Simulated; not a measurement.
# Optical spectrum of GaCuSe2, level by level

How far do the settings move the optical read-outs of GaCuSe2?

Calculated with an electronic-structure code; DFT, PBE, plane-wave PAW, default files, scalar-relativistic, independent-particle optical response without local fields.

## 1. The starting structure

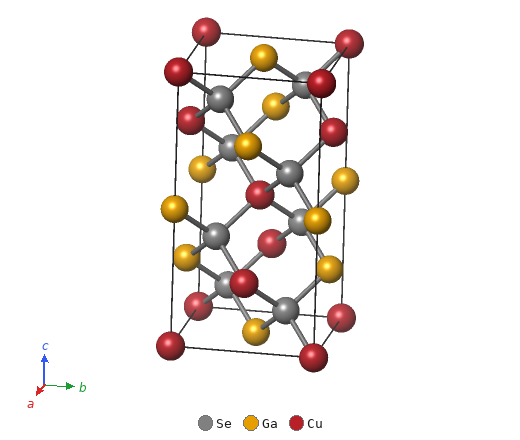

The cell as given, slightly off an axis (selenium grey, gallium orange, copper red). This picture shows the conventional cell, with its axes. Bonds to atoms that aren't drawn are left out. Some periodic images of atoms are drawn too.

As a file:

```cif
data_structure
_symmetry_space_group_name_H-M 'P 1'
_symmetry_Int_Tables_number 1
_cell_length_a 6.7956
_cell_length_b 6.7956
_cell_length_c 6.7956
_cell_angle_alpha 131.158
_cell_angle_beta 131.158
_cell_angle_gamma 71.562
_cell_volume 174.07
loop_
_atom_site_label
_atom_site_type_symbol
_atom_site_fract_x
_atom_site_fract_y
_atom_site_fract_z
_atom_site_occupancy
Se1 Se 0.12562 0.62500 0.00062 1
Se2 Se 0.87500 0.87438 0.49938 1
Se3 Se 0.62438 0.12500 0.99938 1
Se4 Se 0.37500 0.37562 0.50062 1
Ga5 Ga 0.25000 0.75000 0.50000 1
Ga6 Ga 0.50000 0.50000 0.00000 1
Cu7 Cu 0.75000 0.25000 0.50000 1
Cu8 Cu 0.00000 0.00000 0.00000 1
```

## 2. Spectrum

The spectrum is a sum over vertical transitions between filled and empty bands at the fixed density, so many empty bands are needed.

The input, input.yaml:

```yaml
crystal:
  lattice:
    - [-2.80955, 2.80955, 5.513]
    - [2.80955, -2.80955, 5.513]
    - [2.80955, 2.80955, -5.513]
  atoms:
    - { symbol: Se, position: [0.12562, 0.625, 0.00062] }
    - { symbol: Se, position: [0.875, 0.87438, 0.49938] }
    - { symbol: Se, position: [0.62438, 0.125, 0.99938] }
    - { symbol: Se, position: [0.375, 0.37562, 0.50062] }
    - { symbol: Ga, position: [0.25, 0.75, 0.5] }
    - { symbol: Ga, position: [0.5, 0.5, 0.0] }
    - { symbol: Cu, position: [0.75, 0.25, 0.5] }
    - { symbol: Cu, position: [0.0, 0.0, 0.0] }
kpoints:
  mp_grid: { grid: [6, 6, 6] }
scf:
  occupations: { method: gaussian, width: 0.02 }
hamiltonian:
  xc: pbe
  pseudopotentials: { kind: paw }
output:
  optics:
    e_range: [0, 14]
    de: 0.05
    sigma: 0.15
    nscf_kmesh: { grid: [6, 6, 6] }
    bands: { spectra_wanted_up_to: 14 }
```

On the command line:

```console
> dft run input.yaml --threads 4 --pin off --max-ram 8192MiB --backend cpu --events-out ev --progress --plain --runs-dir out
```

Numbers of over 12 decimals in the logs are rounded to 6 here.

Output:

```text
[...]
Crystal: 8 atoms, lattice volume = 174.069 Å³
Basis set: ecut = 420 eV, 3451 PW (Γ)
Bands: 77, of which v1, the nominal top of the filled ones, is band 64 counted from 1 (63 counted from 0)
[...]
Space group: I-42d (ITA 122), of the structure as read, at distance tolerance 5.6e-5 Å
k-points: 30 of 216 (time reversal used)
[...]
preconditioner: auto → Resta (q_TF=auto, 2.592 Å⁻¹)  ε∞=4.8  [insulator: Δε(μ)=0.228 eV  Ē_g=12.251 eV  σ=0.020 eV  W_gap=1.00  n_scr=60 (ndim 8)  ℏωp=23.9 eV  f_vac=0.126  D(μ)=0.00/eV (n_scr^D=0)  ε∞_Penn≈4.8]
[...]
SCF 1 converged in 12 iterations: F = -42696.439234 eV  dr2 = 1.04e-12
[...]
SCF converged after 12 iterations
Free energy (F): -42696.439234 eV
[...]
Fermi energy:    8.942699 eV
[...]
(head of the table of spectra)
# eps_inf(xx yy zz) = 11.984125 11.984125 12.551161
# eps_inf_bands = all
# eps_inf_summed_bands(xx yy zz) = 11.892465 11.892465 12.459200
# eps_inf_completed(xx yy zz) = 11.984125 11.984125 12.551161
# k_sum = mesh_cells
# eps2_relative_error = 0.0006
# eps_inf_relative_error = 0.0037
# f_sum_n_eff(xx yy zz) = 39.789123 39.789123 39.752674 of n_electrons = 128.000000
# f_sum_n_eff_momentum_only(xx yy zz) = 35.454003 35.454003 35.403594
# n_bands = 122
# n_bands_set_by = photon_energy
# valid_up_to_ev = 21.350327
# evaluated_top_ev = 136.700000
# all_electron_strengths = true
# band_completion = completed
# lanczos_steps = 9
# wanted_up_to_ev = 14.000000
# change_inside_cells = 0.0002 (estimated)
```

It took 5.6 min on 4 threads of Intel Xeon Platinum 8488C (Sapphire Rapids), shared host; peak memory 2.7 GiB.

Read-outs, printed or worked out from the files:

| Item | Value |
| --- | --- |
| electronic dielectric constant ε∞, mean over x, y and z (by symmetry where fewer were run) | 12.17 |
| absorption onset, first axis (α over 10⁴ cm⁻¹, or the direct gap if that lies higher) | 0.5002 eV |
| main peak of Im epsilon, first axis | 4.726 eV |
| photocurrent from vertical transitions in a film 500 nm thick on a perfect mirror (two passes), AM1.5G, no front reflection, all carriers collected | 64.41 mA/cm² |
| least direct gap on the mesh | 0.2346 eV |
| bands summed | 122 |
| spectra valid up to | 21.35 eV |
| program's estimate of the k-sum error in Im epsilon | 0.06 % |
| electrons in the f-sum | 39.79 |

The Im ε has structure finer than the step of the table below, so its rows give means over 1 eV, whole bins alone (the curve runs from 0 to 14 eV). Peaks (eV: height): E ∥ x or y 2.0: 9.98, 3.9: 9.46, 4.8: 10.3, 5.8: 10.1, 6.6: 10.1; E ∥ z 1.9: 9.03, 3.9: 9.12, 4.9: 9.23, 5.8: 12.9.

Im ε against photon energy; means over each step:

```tsv
photon energy (eV)	E ∥ x or y	E ∥ z
1	2.29	2.33
2	7.34	6.79
3	5.91	6.59
4	8.36	7.50
5	9.42	8.54
6	9.32	10.5
7	8.03	6.92
8	5.12	5.19
9	3.57	3.68
10	2.34	2.57
11	1.41	1.58
12	1.14	1.12
13	0.840	0.907
```

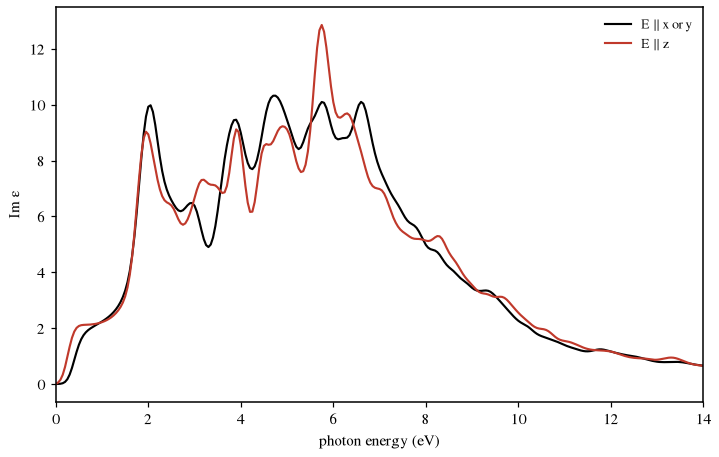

Im ε, plotted against photon energy.

## 3. Functional LDA

The cell stays as it is, so only the potential changes with the functional.

This step: DFT, LDA, plane-wave PAW, default files, scalar-relativistic, independent-particle optical response without local fields.

input.yaml, as its differences from that of step 2:

```diff
@@ -19,3 +19,3 @@
 hamiltonian:
-  xc: pbe
+  xc: lda
   pseudopotentials: { kind: paw }
```

Output:

```text
[...]
Crystal: 8 atoms, lattice volume = 174.069 Å³
Basis set: ecut = 420 eV, 3451 PW (Γ)
Bands: 77, of which v1, the nominal top of the filled ones, is band 64 counted from 1 (63 counted from 0)
[...]
k-points: 30 of 216 (time reversal used)
[...]
SCF 1 converged in 13 iterations: F = -42061.942870 eV  dr2 = 1.15e-12
[...]
SCF converged after 13 iterations
Free energy (F): -42061.942870 eV
[...]
Fermi energy:    8.490821 eV
[...]
(head of the table of spectra)
# eps_inf(xx yy zz) = 13.769832 13.769832 15.980878
# eps_inf_bands = all
# eps_inf_summed_bands(xx yy zz) = 13.679534 13.679534 15.890314
# eps_inf_completed(xx yy zz) = 13.769832 13.769832 15.980878
# k_sum = mesh_cells
# eps2_relative_error = 0.0004
# eps_inf_relative_error = 0.0038
# f_sum_n_eff(xx yy zz) = 39.998445 39.998445 39.965998 of n_electrons = 128.000000
# f_sum_n_eff_momentum_only(xx yy zz) = 35.667785 35.667785 35.610422
# n_bands = 124
# n_bands_set_by = photon_energy
# valid_up_to_ev = 21.711937
# evaluated_top_ev = 136.300000
# all_electron_strengths = true
# band_completion = completed
# lanczos_steps = 8
# wanted_up_to_ev = 14.000000
# change_inside_cells = 0.0002 (estimated)
```

It took 16 min on 4 threads; peak memory 2.8 GiB.

This step gave:

| Item | Value |
| --- | --- |
| electronic dielectric constant ε∞, mean over x, y and z (by symmetry where fewer were run) | 14.51 |
| absorption onset, first axis (α over 10⁴ cm⁻¹, or the direct gap if that lies higher) | 0.3821 eV |
| main peak of Im epsilon, first axis | 1.960 eV |
| photocurrent from vertical transitions in a film 500 nm thick on a perfect mirror (two passes), AM1.5G, no front reflection, all carriers collected | 66.23 mA/cm² |
| least direct gap on the mesh | 0.07628 eV |
| bands summed | 124 |
| spectra valid up to | 21.71 eV |
| program's estimate of the k-sum error in Im epsilon | 0.04 % |
| electrons in the f-sum | 40.00 |

The gap is nearly closed at this step, so fixed occupations are doubtful.

The Im ε, E ∥ x or y has structure finer than the step of the table below, so its rows give means over 0.5 eV, whole bins alone (the curve runs from 0 to 14 eV). Peaks (eV: height): base run 2.05: 9.98, 3.90: 9.46, 4.75: 10.3, 5.75: 10.1, 6.60: 10.1; functional LDA 1.95: 10.8, 3.80: 9.96, 4.60: 10.4, 5.65: 10.3.

The runs together, line E ∥ x or y. Table of Im ε, E ∥ x or y by photon energy; means over each step:

```tsv
photon energy (eV)	base run	functional LDA
0.5	1.25	2.08
1.0	2.25	2.70
1.5	3.68	4.82
2.0	8.85	9.75
2.5	6.75	6.94
3.0	6.03	6.23
3.5	6.48	7.38
4.0	8.73	9.08
4.5	9.17	9.84
5.0	9.41	9.32
5.5	9.26	9.77
6.0	9.24	9.31
6.5	9.50	9.51
7.0	7.87	7.43
7.5	6.16	5.90
8.0	5.09	4.84
8.5	4.22	4.03
9.0	3.49	3.39
9.5	3.11	2.97
10.0	2.30	2.18
10.5	1.74	1.65
11.0	1.40	1.36
11.5	1.20	1.17
12.0	1.16	1.11
12.5	0.984	0.942
13.0	0.813	0.771
13.5	0.773	0.732
```

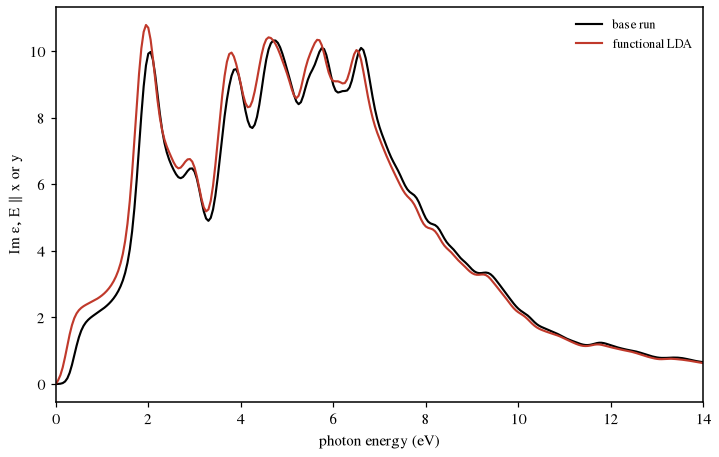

Im ε, E ∥ x or y, plotted against photon energy.

ε∞ goes from 12.2 to 14.5, the least direct gap goes from 0.235 to 0.0763 eV, the onset goes from 0.500 to 0.382 eV and the main peak, at 4.73 eV before, now lies at 1.96 eV (another peak of like height takes the lead), at 2.8 times the base run's time.

## 4. Functional r2SCAN

r2SCAN is a meta-GGA; through the kinetic-energy density it tends to open gaps somewhat over a GGA.

This step: DFT, r2SCAN, plane-wave PAW, default files, scalar-relativistic, independent-particle optical response without local fields.

input.yaml, as its differences from that of step 3:

```diff
@@ -19,3 +19,3 @@
 hamiltonian:
-  xc: lda
+  xc: r2scan
   pseudopotentials: { kind: paw }
```

Output:

```text
[...]
Crystal: 8 atoms, lattice volume = 174.069 Å³
Basis set: ecut = 500 eV, 4429 PW (Γ), exchange–correlation on 200×200×200 points (64 copies of the dense FFT grid, shifted against one another)
Bands: 77, of which v1, the nominal top of the filled ones, is band 64 counted from 1 (63 counted from 0)
[...]
k-points: 30 of 216 (time reversal used)
[...]
SCF 1 converged in 14 iterations: F = -42760.106070 eV  dr2 = 3.93e-12
[...]
SCF converged after 14 iterations
Free energy (F): -42760.106070 eV
[...]
Fermi energy:    8.950367 eV
[...]
(head of the table of spectra)
# eps_inf(xx yy zz) = 9.453823 9.453823 9.418465
# eps_inf_bands = all
# eps_inf_summed_bands(xx yy zz) = 9.366261 9.366261 9.330627
# eps_inf_completed(xx yy zz) = 9.453823 9.453823 9.418465
# k_sum = mesh_cells
# eps2_relative_error = 0.0005
# eps_inf_relative_error = 0.0037
# f_sum_n_eff(xx yy zz) = 41.602612 41.602612 41.575570 of n_electrons = 128.000000
# f_sum_n_eff_momentum_only(xx yy zz) = 33.702663 33.702663 33.650641
# n_bands = 123
# n_bands_set_by = photon_energy
# valid_up_to_ev = 22.700527
# evaluated_top_ev = 141.950000
# all_electron_strengths = true
# band_completion = completed
# lanczos_steps = 9
# wanted_up_to_ev = 14.000000
# change_inside_cells = 0.0002 (estimated)
```

The job ended after 4.3 min (4 threads; peak memory 3.4 GiB).

Read-outs, printed or worked out from the files:

```
electronic dielectric constant ε∞, mean over x, y and z (by symmetry where fewer were run)                                                          : 9.442
absorption onset, first axis (α over 10⁴ cm⁻¹, or the direct gap if that lies higher)                                                               : 0.8565 eV
main peak of Im epsilon, first axis                                                                                                                 : 5.151 eV
photocurrent from vertical transitions in a film 500 nm thick on a perfect mirror (two passes), AM1.5G, no front reflection, all carriers collected : 53.53 mA/cm²
least direct gap on the mesh                                                                                                                        : 0.6340 eV
bands summed                                                                                                                                        : 123
spectra valid up to                                                                                                                                 : 22.70 eV
program's estimate of the k-sum error in Im epsilon                                                                                                 : 0.05 %
electrons in the f-sum                                                                                                                              : 41.60
```

The Im ε, E ∥ x or y has structure finer than the step of the table below, so its rows give means over 1 eV, whole bins alone (the curve runs from 0 to 14 eV). Peaks (eV: height): base run 2.0: 9.98, 3.9: 9.46, 4.8: 10.3, 5.8: 10.1, 6.6: 10.1; functional r2SCAN 2.3: 8.15, 4.2: 8.22, 5.2: 9.80, 6.2: 9.47, 7.1: 9.70.

The runs together, line E ∥ x or y. The Im ε, E ∥ x or y by photon energy; means over each step:

```tsv
photon energy (eV)	base run	functional r2SCAN
1	2.29	0.983
2	7.34	4.77
3	5.91	5.62
4	8.36	6.47
5	9.42	8.27
6	9.32	8.64
7	8.03	8.46
8	5.12	6.02
9	3.57	4.22
10	2.34	2.99
11	1.41	1.80
12	1.14	1.25
13	0.840	1.03
```

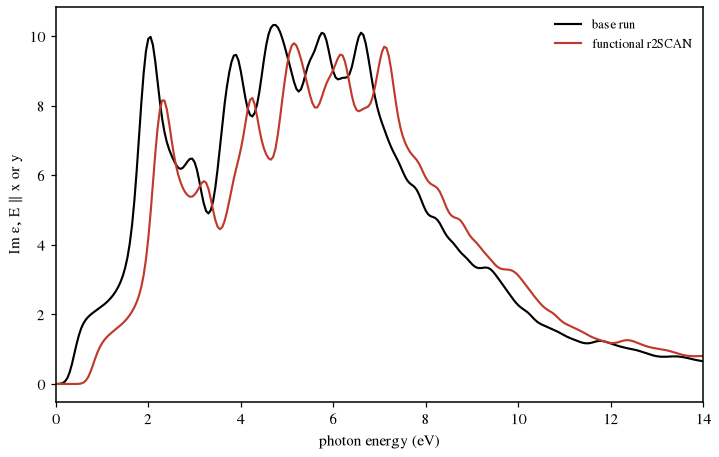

Im ε, E ∥ x or y against photon energy.

ε∞ goes from 12.2 to 9.44, the least direct gap goes from 0.235 to 0.634 eV, the onset goes from 0.500 to 0.856 eV and the main peak goes from 4.73 to 5.15 eV, in 77 % of the base run's time.

## 5. The ladder

Times are for 4 threads of Intel Xeon Platinum 8488C (Sapphire Rapids), shared host. The series side by side:

```tsv
no.	run	least direct gap on the mesh (eV)	electronic dielectric constant ε∞, mean over x, y and z (by symmetry where fewer were run)	absorption onset, first axis (α over 10⁴ cm⁻¹, or the direct gap if that lies higher) (eV)	main peak of Im epsilon, first axis (eV)	time	memory (GiB)
1	spectrum	0.2346	12.17	0.5002	4.726	5.6 min	2.7
2	functional LDA	0.07628	14.51	0.3821	1.960	16 min	2.8
3	functional r2SCAN	0.6340	9.442	0.8565	5.151	4.3 min	3.4
```

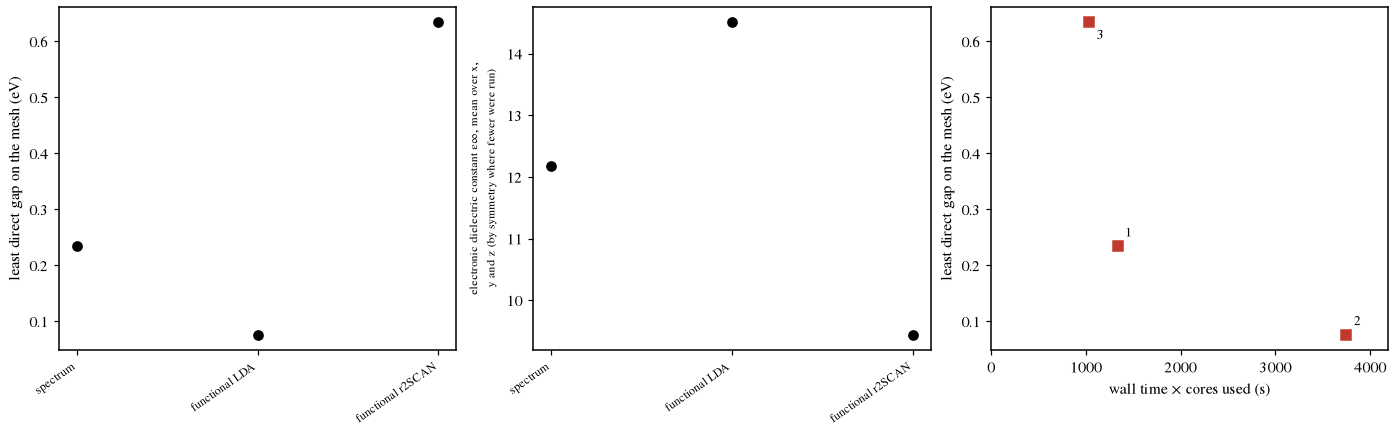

The series as plots; the last panel sets the first result against cost, with the runs numbered as in the table.

## 6. Outcome

```
electronic dielectric constant ε∞, mean over x, y and z (by symmetry where fewer were run) (independent particles)                                  : 12.2
absorption onset, first axis (α over 10⁴ cm⁻¹, or the direct gap if that lies higher)                                                               : 0.500 eV
main peak of Im epsilon, first axis                                                                                                                 : 4.73 eV
photocurrent from vertical transitions in a film 500 nm thick on a perfect mirror (two passes), AM1.5G, no front reflection, all carriers collected : 64.4 mA/cm²
```

ε∞ moves most in “functional r2SCAN” (-22 %) and “functional LDA” (+19 %). The absorption coefficient passes 10⁴ cm⁻¹ at 0.50 eV, in the infrared, so it absorbs across the visible. Across the runs of step 5 the least direct gap on the mesh runs from 0.0763 eV (functional LDA) to 0.634 eV (functional r2SCAN), while the wall time spans a factor of 3.6. Excitons and phonon-assisted transitions are missing, and so are local fields; PBE gaps are as a rule too small, which pulls the onset down and ε∞ up. In the base run ε includes the program's bounded estimate of what the bands above those summed add.

[Logs are printed without paths, hosts, clocks, repeated set-up lines and the standing remarks that a program may print on its own settings, such as how far it seeks lower states.]

[Hosts, paths, dates, database ids (printed as entryN), source tags and the programs' standing remarks are cut or masked in the printed files.]
